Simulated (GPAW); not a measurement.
# InAs: how losses change with momentum transfer

InAs, cubic, space group F4̄3m (No. 216), with a = 6.036 Å. GPAW computed the loss function with RPBE in the random-phase approximation, with local fields, on 16 × 16 × 16 k-points and with Lorentzian lines of 0.30 eV full width. Each curve belongs to one momentum that the fast electron hands over, and is widened by a Gaussian of 0.8 eV, much as a spectrometer would do.

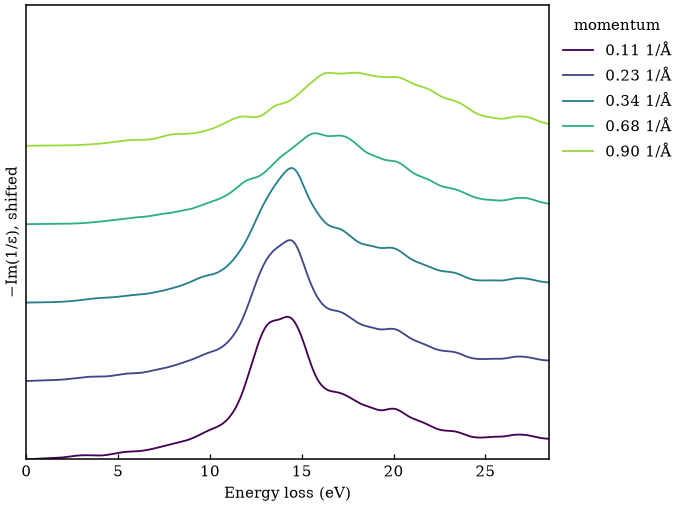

| momentum (1/Å) | highest point (eV) | its height |
| --- | --- | --- |
| 0.11 | 14.2 | 2.31 |
| 0.23 | 14.4 | 2.28 |
| 0.34 | 14.5 | 2.17 |
| 0.68 | 15.8 | 1.47 |
| 0.90 | 17.9 | 1.18 |

The highest point moves up with momentum, from 14.2 to 17.9 eV. Such a step can come from weight that passes from one maximum to another, rather than from one excitation that shifts. The momentum points along a body diagonal of the cube.

Wall times in the study that this comes from, which may hold more runs than are used here (GPAW, RPBE, InAs, 2 atoms, cutoff 400 eV), all on 1 thread of Intel Xeon Platinum 8375C at 2.90GHz (Ice Lake), shared host:

| run | k-mesh | local-field cutoff | wall time |
| --- | --- | --- | --- |
| SCF | 7×7×7 | – | 4.4 s |
| states at fixed density | 16×16×16 | – | 76 s |
| loss spectrum | 16×16×16 | 80 eV | 2 min |

Each time is that of one step. Some steps read the files of earlier runs, which need not all be listed here.
